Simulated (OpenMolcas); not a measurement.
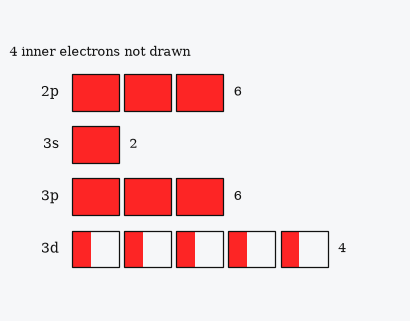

Fig. 1: The outer shells of the leading configuration of the lowest level: a box for each of the 2l + 1 orbitals, shaded by the share of the shell that is filled, with the electron count at the right.

## Mn³⁺: multiconfigurational calculation (part 1 of 2)

System: Mn³⁺, among 6 point charges of −1 e at 2.28 Å, octahedron (Oh), whose field is part of the energies.
Method: state-averaged CASSCF, active space 4 electrons in the shell 3d, basis ANO-RCC-VDZP, DKH2 scalar Hamiltonian, spin-orbit coupling by RASSI with atomic mean-field integrals (OpenMolcas).

## Input
```
&GATEWAY
Coord
1

Mn 0.0 0.0 0.0
Basis=ANO-RCC-VDZP
Group=XYZ
NoMove
AngMom=0.0 0.0 0.0
AMFI
XField
3 Angstrom 0
2.280000 0.000000 0.000000 -1.000000
0.000000 2.280000 0.000000 -1.000000
0.000000 0.000000 2.280000 -1.000000
&SEWARD
&RASSCF
FileOrb=start.orb
Symmetry=1
Spin=5
nActEl=4 0 0
Inactive=3 6
Ras2=5 0
CIRoot=5 5 1
SDav=5
CIMx=300
Iter=120 100
PrWF=0.3
OrbListing=Nothing
MaxOrb=0
>>> COPY $Project.JobIph JOB001
&RASSCF
FileOrb=start.orb
Symmetry=1
Spin=3
nActEl=4 0 0
Inactive=3 6
Ras2=5 0
CIRoot=45 45 1
SDav=45
CIMx=300
Iter=120 100
PrWF=0.3
OrbListing=Nothing
MaxOrb=0
>>> COPY $Project.JobIph JOB002
&RASSCF
FileOrb=start.orb
Symmetry=1
Spin=1
nActEl=4 0 0
Inactive=3 6
Ras2=5 0
CIRoot=50 50 1
SDav=50
CIMx=300
Iter=120 100
PrWF=0.3
OrbListing=Nothing
MaxOrb=0
>>> COPY $Project.JobIph JOB003
&RASSI
NrOfJobIphs=3 5 45 50
1 2 3 4 5
1 2 3 4 5 6 7 8 9 10 11 12 13 14 15 16 17 18 19 20 21 22 23 24 25 26 27
28 29 30 31 32 33 34 35 36 37 38 39 40 41 42 43 44 45
1 2 3 4 5 6 7 8 9 10 11 12 13 14 15 16 17 18 19 20 21 22 23 24 25 26 27
28 29 30 31 32 33 34 35 36 37 38 39 40 41 42 43 44 45 46 47 48 49 50
IphNames
JOB001
JOB002
JOB003
EJob
SpinOrbit
DIPRint=1.0
SOCoupling=1000.0
Subsets=2
Property=9
'ANGMOM' 1 'ANGMOM' 2 'ANGMOM' 3 'MLTPL  1' 1 'MLTPL  1' 2 'MLTPL  1' 3
'AMFI' 1 'AMFI' 2 'AMFI' 3
SOProperty=3
'ANGMOM' 1 'ANGMOM' 2 'ANGMOM' 3
```

The file start.orb holds starting orbitals from an earlier step. A driver script formed the levels outside the program, from RASSI's spin-orbit matrix and the active-space energies, averaged over the components of each term or state.

Hardware: 1 CPU thread, shared host.

Launched with:
```bash
OMP_NUM_THREADS=1 MOLCAS_MEM=1689 MOLCAS_PROJECT=a pymolcas a.inp > a.log  # once for each step of the input, in one work folder
```

## Log (extracts)
```
--- SEWARD ---
Basis set label: MN.ANO-RCC...5S4P2D1F.

      Electronic valence basis set:
      ------------------
      Associated Effective Charge  25.000000 au
      Associated Actual Charge     25.000000 au
      Nuclear Model: Point charge

      Shell  nPrim  nBasis  Cartesian Spherical Contaminant
         s      21       5        X
         p      15       4        X
         d      10       2                 X
         f       6       1                 X
                  Relativistic Douglas-Kroll-Hess integrals:
                    - DKH order of Hamiltonian: 2
                    - DKH order of Properties : 0
                  Atomic mean-field integrals
--- RASSCF ---
Wave function specifications:
      -----------------------------

      Number of closed shell electrons          18
      Number of electrons in active shells       4
      Max number of holes in RAS1 space          0
      Max nr of electrons in RAS3 space          0
      Number of inactive orbitals                9
      Number of active orbitals                  5
      Number of secondary orbitals              20
      Spin quantum number                      2.0
      State symmetry                             1
Orbital specifications:
      -----------------------

      Symmetry species                           1   2
                                                ag  au
      Frozen orbitals                            0   0
      Inactive orbitals                          3   6
      Active orbitals                            5   0
      RAS1 orbitals                              0   0
      RAS2 orbitals                              5   0
      RAS3 orbitals                              0   0
      Secondary orbitals                         7  13
      Deleted orbitals                           0   0
      Number of basis functions                 15  19
      Number of CSFs                             5
      Number of root(s) required                 5
      Iter CI   SX   CI       RASSCF       Energy    max ROT     max BLB   max BLB  Level Ln srch  Step   QN
          iter iter root      energy       change     param      element    value   shift minimum  type update
 Nr of preliminary CI iterations:   1
      Total energies have been shifted. Add                -1000.00 au
        1   1    5    0  -159.39799314    0.00E+00  -1.76E-01*   5  11 2 -3.32E-01*  0.00   0.00    SX    NO
        2   1    5    0  -159.55394820   -1.56E-01* -6.11E-02    6  12 2  2.31E-01*  0.16   0.00    SX    NO
        3   1    5    0  -159.57492515   -2.10E-02*  3.65E-02    6  12 2 -8.02E-02*  0.02   0.00    SX    NO
        4   1    5    0  -159.57891119   -3.99E-03*  2.00E-02    4  10 2  4.92E-02*  0.09   0.00    SX    NO
        5   1    4    0  -159.58028909   -1.38E-03* -6.94E-03    6  12 2 -2.65E-02*  0.05   0.65    QN   YES
        6   1    4    0  -159.58086303   -5.74E-04* -1.25E-04    4  10 2 -5.48E-04*  0.06   1.02    QN   YES
        7   1    3    0  -159.58086324   -2.05E-07*  6.53E-07    6  12 2 -7.62E-06   0.06   1.01    QN   YES
        8   1    2    0  -159.58086324   -1.91E-11   7.31E-08    6  12 2 -4.63E-07   0.06   1.06    QN   YES
      Convergence after  8 iterations
        9   1    2    0  -159.58086324   -2.27E-13   7.31E-08    4   7 2 -6.72E-09   0.06   1.06    QN   YES
      Natural orbitals and occupation numbers for root  1
      sym 1:   1.000000   1.000000   1.000000   1.000000   0.000000
      Natural orbitals and occupation numbers for root  2
      sym 1:   1.000000   1.000000   0.000000   1.000000   1.000000
      Natural orbitals and occupation numbers for root  3
      sym 1:   1.000000   1.000000   1.000000   0.000000   1.000000
::    RASSCF root number  1 Total energy:  -1159.58344822
::    RASSCF root number  2 Total energy:  -1159.58344822
::    RASSCF root number  3 Total energy:  -1159.57913992
::    RASSCF root number  4 Total energy:  -1159.57913992
::    RASSCF root number  5 Total energy:  -1159.57913992
--- RASSCF ---
Wave function specifications:
      -----------------------------

      Number of closed shell electrons          18
      Number of electrons in active shells       4
      Max number of holes in RAS1 space          0
      Max nr of electrons in RAS3 space          0
      Number of inactive orbitals                9
      Number of active orbitals                  5
      Number of secondary orbitals              20
      Spin quantum number                      1.0
      State symmetry                             1
Orbital specifications:
      -----------------------

      Symmetry species                           1   2
                                                ag  au
      Frozen orbitals                            0   0
      Inactive orbitals                          3   6
      Active orbitals                            5   0
      RAS1 orbitals                              0   0
      RAS2 orbitals                              5   0
      RAS3 orbitals                              0   0
      Secondary orbitals                         7  13
      Deleted orbitals                           0   0
      Number of basis functions                 15  19
      Number of CSFs                            45
      Number of root(s) required                45
      Iter CI   SX   CI       RASSCF       Energy    max ROT     max BLB   max BLB  Level Ln srch  Step   QN
          iter iter root      energy       change     param      element    value   shift minimum  type update
 Nr of preliminary CI iterations:   1
      Total energies have been shifted. Add                -1000.00 au
        1   1    3    0  -159.41652640    0.00E+00   1.73E-02    4  11 1 -1.80E-02*  0.06   0.00    SX    NO
        2   1    4    0  -159.41752354   -9.97E-04*  6.12E-03    6  10 2 -2.00E-02*  0.04   0.00    SX    NO
        3   1    4    0  -159.41767762   -1.54E-04*  4.04E-03    6  10 2  8.82E-03*  0.05   0.00    SX    NO
        4   1    4    0  -159.41772619   -4.86E-05*  2.23E-03    6  10 2 -5.40E-03*  0.04   0.00    SX    NO
        5   1    4    0  -159.41774178   -1.56E-05* -8.18E-04    6  10 2  3.04E-03*  0.05   0.64    QN   YES
        6   1    3    0  -159.41774945   -7.68E-06*  5.37E-06    6  10 2  9.47E-06   0.05   1.01    QN   YES
        7   1    2    0  -159.41774945   -2.26E-10  -1.87E-07    6  10 2 -7.95E-07   0.05   1.02    QN   YES
      Convergence after  7 iterations
        8   1    2    0  -159.41774945    9.09E-13  -1.87E-07    6  10 2 -1.12E-07   0.05   1.02    QN   YES
      Natural orbitals and occupation numbers for root  1
      sym 1:   1.281656   0.984560   0.335039   0.983839   0.414906
      Natural orbitals and occupation numbers for root  2
      sym 1:   0.983920   0.984854   0.342023   1.281361   0.407843
      Natural orbitals and occupation numbers for root  3
      sym 1:   0.984574   1.280831   0.362526   0.984892   0.387178
::    RASSCF root number  1 Total energy:  -1159.47756542
::    RASSCF root number  2 Total energy:  -1159.47756542
::    RASSCF root number  3 Total energy:  -1159.47756542
::    RASSCF root number  4 Total energy:  -1159.47622376
::    RASSCF root number  5 Total energy:  -1159.47622376
::    RASSCF root number  6 Total energy:  -1159.47349254
::    RASSCF root number  7 Total energy:  -1159.47349254
::    RASSCF root number  8 Total energy:  -1159.47349254
::    RASSCF root number  9 Total energy:  -1159.47270825
::    RASSCF root number 10 Total energy:  -1159.47270825
::    RASSCF root number 11 Total energy:  -1159.47270825
::    RASSCF root number 12 Total energy:  -1159.46300603
::    RASSCF root number 13 Total energy:  -1159.46300603
::    RASSCF root number 14 Total energy:  -1159.46300603
::    RASSCF root number 15 Total energy:  -1159.46061629
::    RASSCF root number 16 Total energy:  -1159.45880294
::    RASSCF root number 17 Total energy:  -1159.45880294
::    RASSCF root number 18 Total energy:  -1159.45880294
::    RASSCF root number 19 Total energy:  -1159.45550840
::    RASSCF root number 20 Total energy:  -1159.45550840
::    RASSCF root number 21 Total energy:  -1159.45550840
::    RASSCF root number 22 Total energy:  -1159.44943963
::    RASSCF root number 23 Total energy:  -1159.44736526
::    RASSCF root number 24 Total energy:  -1159.44736526
::    RASSCF root number 25 Total energy:  -1159.44736526
::    RASSCF root number 26 Total energy:  -1159.44689865
::    RASSCF root number 27 Total energy:  -1159.44689865
::    RASSCF root number 28 Total energy:  -1159.44343520
::    RASSCF root number 29 Total energy:  -1159.44343520
::    RASSCF root number 30 Total energy:  -1159.44343520
--- RASSCF ---
Wave function specifications:
      -----------------------------

      Number of closed shell electrons          18
      Number of electrons in active shells       4
      Max number of holes in RAS1 space          0
      Max nr of electrons in RAS3 space          0
      Number of inactive orbitals                9
      Number of active orbitals                  5
      Number of secondary orbitals              20
      Spin quantum number                      0.0
      State symmetry                             1
Orbital specifications:
      -----------------------

      Symmetry species                           1   2
                                                ag  au
      Frozen orbitals                            0   0
      Inactive orbitals                          3   6
      Active orbitals                            5   0
      RAS1 orbitals                              0   0
      RAS2 orbitals                              5   0
      RAS3 orbitals                              0   0
      Secondary orbitals                         7  13
      Deleted orbitals                           0   0
      Number of basis functions                 15  19
      Number of CSFs                            50
      Number of root(s) required                50
      Iter CI   SX   CI       RASSCF       Energy    max ROT     max BLB   max BLB  Level Ln srch  Step   QN
          iter iter root      energy       change     param      element    value   shift minimum  type update
 Nr of preliminary CI iterations:   1
      Total energies have been shifted. Add                -1000.00 au
        1   1    3    0  -159.33680629    0.00E+00   8.67E-03    4  11 1 -9.02E-03*  0.05   0.00    SX    NO
        2   1    4    0  -159.33705467   -2.48E-04* -3.18E-03    6  10 2 -1.02E-02*  0.03   0.00    SX    NO
        3   1    4    0  -159.33709494   -4.03E-05* -2.11E-03    6  10 2  4.59E-03*  0.04   0.00    SX    NO
        4   1    4    0  -159.33710791   -1.30E-05* -1.19E-03    6  10 2 -2.84E-03*  0.04   0.00    SX    NO
        5   1    4    0  -159.33711223   -4.32E-06* -4.38E-04    6  10 2  1.63E-03*  0.04   0.63    QN   YES
        6   1    2    0  -159.33711444   -2.21E-06* -1.75E-06    4  11 1 -2.54E-06   0.04   1.00    QN   YES
        7   1    2    0  -159.33711444   -2.25E-11   8.90E-08    6  10 2 -3.55E-07   0.04   1.04    QN   YES
      Convergence after  7 iterations
        8   1    2    0  -159.33711444   -4.55E-13   8.90E-08    6  10 2 -4.23E-08   0.04   1.04    QN   YES
      Natural orbitals and occupation numbers for root  1
      sym 1:   1.084344   1.289010   0.277731   0.908499   0.440417
      Natural orbitals and occupation numbers for root  2
      sym 1:   0.440417   1.279403   0.898892   1.103557   0.277731
      Natural orbitals and occupation numbers for root  3
      sym 1:   1.161797   0.835880   0.503925   1.324756   0.173642
::    RASSCF root number  1 Total energy:  -1159.42511916
::    RASSCF root number  2 Total energy:  -1159.42511916
::    RASSCF root number  3 Total energy:  -1159.42475183
::    RASSCF root number  4 Total energy:  -1159.42475183
::    RASSCF root number  5 Total energy:  -1159.42475183
::    RASSCF root number  6 Total energy:  -1159.42326054
::    RASSCF root number  7 Total energy:  -1159.42021305
::    RASSCF root number  8 Total energy:  -1159.42021305
::    RASSCF root number  9 Total energy:  -1159.42021305
::    RASSCF root number 10 Total energy:  -1159.42013074
::    RASSCF root number 11 Total energy:  -1159.42009369
::    RASSCF root number 12 Total energy:  -1159.42009369
::    RASSCF root number 13 Total energy:  -1159.42009369
::    RASSCF root number 14 Total energy:  -1159.41587142
::    RASSCF root number 15 Total energy:  -1159.41587142
::    RASSCF root number 16 Total energy:  -1159.41587142
::    RASSCF root number 17 Total energy:  -1159.41174384
::    RASSCF root number 18 Total energy:  -1159.41174384
::    RASSCF root number 19 Total energy:  -1159.40915102
::    RASSCF root number 20 Total energy:  -1159.40915102
::    RASSCF root number 21 Total energy:  -1159.40915102
::    RASSCF root number 22 Total energy:  -1159.40694586
::    RASSCF root number 23 Total energy:  -1159.38430116
::    RASSCF root number 24 Total energy:  -1159.37466339
::    RASSCF root number 25 Total energy:  -1159.37466339
::    RASSCF root number 26 Total energy:  -1159.36909768
::    RASSCF root number 27 Total energy:  -1159.36909768
::    RASSCF root number 28 Total energy:  -1159.36909768
::    RASSCF root number 29 Total energy:  -1159.33879482
::    RASSCF root number 30 Total energy:  -1159.33879482
```

(Continued in part 2.) Outcome of the run: converged.

Timing: the OpenMolcas run behind this took 16 s of wall time on one thread (processor not recorded).
